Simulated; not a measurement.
# Structure of LaCrO₄

LaCrO₄, monoclinic, space group P2₁/c (No. 14); a = 6.616 Å, b = 7.206 Å, c = 8.295 Å and β = 125.4°. Cell and atoms were relaxed with PBEsol.

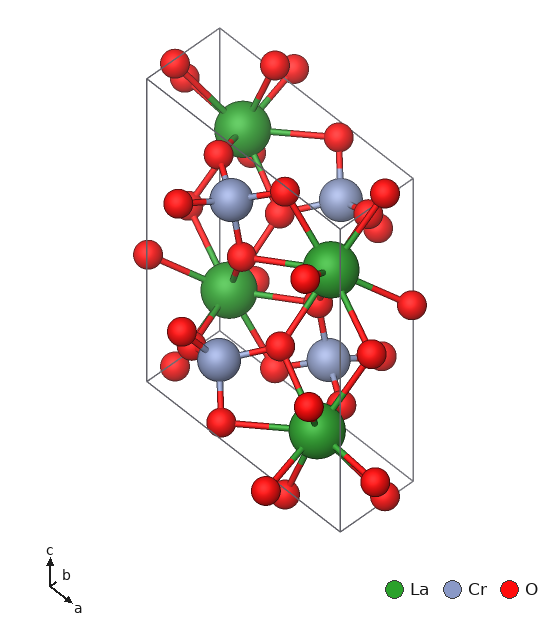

Thin lines mark the conventional cell. Atoms beyond the cell are drawn where they complete the neighbours of those inside.

**How many O atoms surround each La, and how far away?** Nine O, 2.47–2.82 Å away.

**By how many O atoms is Cr surrounded, and in which shape?** Four O, at the corners of a distorted tetrahedron, 1.69–1.70 Å away.

Whether LaCrO₄ takes this structure at room conditions isn't tested here.

Measured cost: 14 min on 4 threads of Arm Neoverse V1, shared host (cell relaxation, PBEsol, spin-polarised, LaCrO4, 24 atoms, k-mesh 5×4×4, cutoff 420 eV).
